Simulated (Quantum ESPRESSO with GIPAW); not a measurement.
# CH3I: from the crystal structure to its NMR spectrum, part 2 of 2

Aim: the magnetic shielding of every site in CH3I.

Quantum ESPRESSO with GIPAW; PBEsol.

So far. Step 2 (The SCF step): It converged in 18 cycles to an estimated accuracy of 5e-11 Ry, on 12 irreducible k-points.

## Step 3: GIPAW: job nmr (continued)

Level of this step: DFT, PBEsol, plane-wave PAW (pslibrary 1.0.0 recipes), scalar-relativistic, GIPAW shieldings (Quantum ESPRESSO with GIPAW).

The f-sum rule is met to 0.0016 of 58.0 (0.003 %). Converged shieldings require that this miss be small, but a small miss does not prove them. This build smooths some augmentation functions of the files as it reads them, which, it says, moves results; by how much was not measured here.

From the symmetric part of each tensor, with principal values σ11 ≤ σ22 ≤ σ33: σ_iso is their mean, the span is σ33 − σ11 and the skew 3(σ_iso − σ22)/span. (gipaw.x prints an anisotropy in another convention.)

```csv
site,atom no.,atoms in cell,σ_iso (ppm),span (ppm),skew
I,1,4,3896,1556,1.00
C,5,4,151.2,33.1,0.74
H(1),9,8,20.75,12.80,0.40
H(2),17,4,20.35,12.37,0.82
```

The macroscopic shape term is switched off. For a spherical sample the valence susceptibility of this run would add about 6 ppm to every site, a rough estimate, since the susceptibility converges slowly and lacks part of the PAW terms. Differences within the crystal don't depend on it, but shieldings of different compounds can't be compared to better than a few ppm without it.

In this run the largest span among the lighter atoms is that of C (site symmetry m), with principal values 138.7, 143.0 and 171.9 ppm. On I the most shielded direction lies along its short bond to C: a field along the bond can't mix the bonding orbital with those across it, so the paramagnetic term is smallest there.

127I also has a quadrupolar coupling here. It is not given: on PAW files the efg job of this gipaw.x leaves out the augmentation charge of neighbouring atoms and can miss by tens of per cent.

## Step 4: NMR parameters by site

Spectra are read against a reference compound, and shifts rise as shieldings fall. A slope other than one corrects for the functional's tendency to overstate or understate differences of shielding. For ¹H and ⁷Li, with little paramagnetic shielding, slope and scatter come mostly from geometry, vibration and the shape term.

To turn shieldings into shifts, lines fitted to measured solids are used. 1H: δ = (29.71 − σ) / 1.204, zero at TMS, fitted to 11 measured values, from Ca(BH4)2, Ca(OH)2, CsH2PO4, LiBH4, LiH, MgH2, NaH, NaOH and NH4H2PO4, with a scatter of 0.61 ppm r.m.s., with σ taken with the shape term of a sphere (6.4 ppm here). Kinds of site that fitted badly were split off after the misses were seen, so the scatter is that of the points kept.

Covalently bonded atoms count as neighbours within 1.18 times the sum of their radii. Otherwise a cation's neighbours lie within 1.2 times its shortest bond (1.3 for large cations, each anion's radius taken off where they differ), and an anion's are the cations that count it.

```csv
site,atom no.,atoms in cell,surroundings,bonds (Å),δ_iso (ppm)
I,1,4,bound to C,2.149,-
C,5,4,CIH3,1.10 to 2.15,-
H(1),9,8,bound to C,1.097,2.12
H(2),17,4,bound to C,1.097,2.45
```

The 2 H sites spread over 0.40 ppm in shielding, from H(2) (least shielded) to H(1).

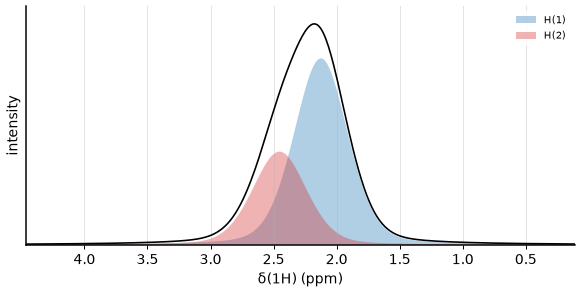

Simulated spectrum: 1H MAS at 40 kHz, 20 T (851.5 MHz), lines broadened by 0.5 ppm; rigid lattice, with dipolar and J couplings left out. Lines over 1.5 % of the strongest (ppm: area): 2.45: 0.50, 2.12: 1.00.

At this broadening the 2 sites give 1 resolved isotropic line.

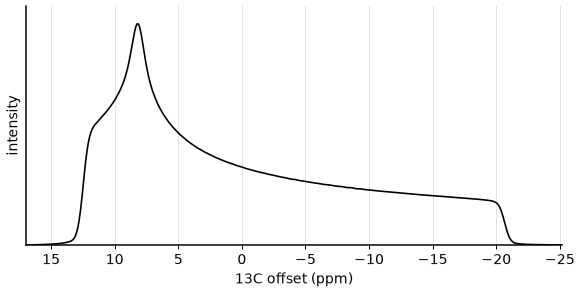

Simulated spectrum: 13C static powder, 23.5 T (251.6 MHz), lines broadened by 0.8 ppm; the axis counts ppm from the isotropic position of C, as −Δσ; rigid lattice, with dipolar and J couplings left out. Most prominent maxima (ppm: height): 8.1: 1.00.

## Step 5: What the settings change

Each row names what was changed: another functional shows how far the paramagnetic term hangs on the exchange-correlation form.

Changes of σ_iso (ppm) against the run above (PBEsol, cutoffs 55 and 330 Ry, mesh 5×3×3, 59 min). Times are CPU times of pw.x and gipaw.x together, on 4 MPI ranks of Arm Neoverse V1, shared host; on a shared host they are rough.

```csv
run,CPU time,f-sum miss,I,C,H(1),H(2)
LDA,60 min,0.0021,-63.3,-2.3,-0.30,-0.30
```

## Step 6: Results

| Property | Result |
| --- | --- |
| 1H shift | 2.45, 2.12 ppm |
| 13C shielding without shape term | 151.2 ppm |
| 127I shielding without shape term | 3896 ppm |

**Reading.** 1H has 2 sites, in the ratio 1:2: H(2) (bound to C) at a shift of 2.45 and H(1) (bound to C) at a shift of 2.12 ppm. The closest two lie 0.33 ppm apart, less than the scatter of the reference line; errors within one crystal cancel in part, but their order is not certain. A finer mesh and a higher cutoff were not carried through on these files. The largest change with the functional is 63.3 ppm in absolute shielding; part of that drops out once each functional has its own reference line. Spin-orbit coupling is missing, which matters for I and for the light atoms bound to such centres. The scalar-relativistic files are used with non-relativistic response operators, which weighs most on the heavy atoms' own shieldings. Hydrogen's values are less sure: spans of ¹H carry errors of some ppm on PAW files, the bulk susceptibility matters on its narrow scale, and it is treated as a fixed classical nucleus at 0 K. This build of gipaw.x prints that it is not audited and that its numbers are no references by themselves. It also reports spline_ps as false although the input sets it; why was not traced.

[Banner, clock, file and message-heading lines were taken out of the pw.x and gipaw.x logs.]

[Logs are printed without paths, hosts, clocks, repeated set-up lines and the standing remarks that a program may print on its own settings, such as how far it seeks lower states.]

[Hosts, paths, dates, database ids (printed as entryN), source tags and the programs' standing remarks are cut or masked in the printed files.]

[Where no reference line passes its bar on scatter, no shift is given, so a measured shift of this compound may stand uncompared.]

[This study's Quantum ESPRESSO runs used a patched development version (8.0dev).]
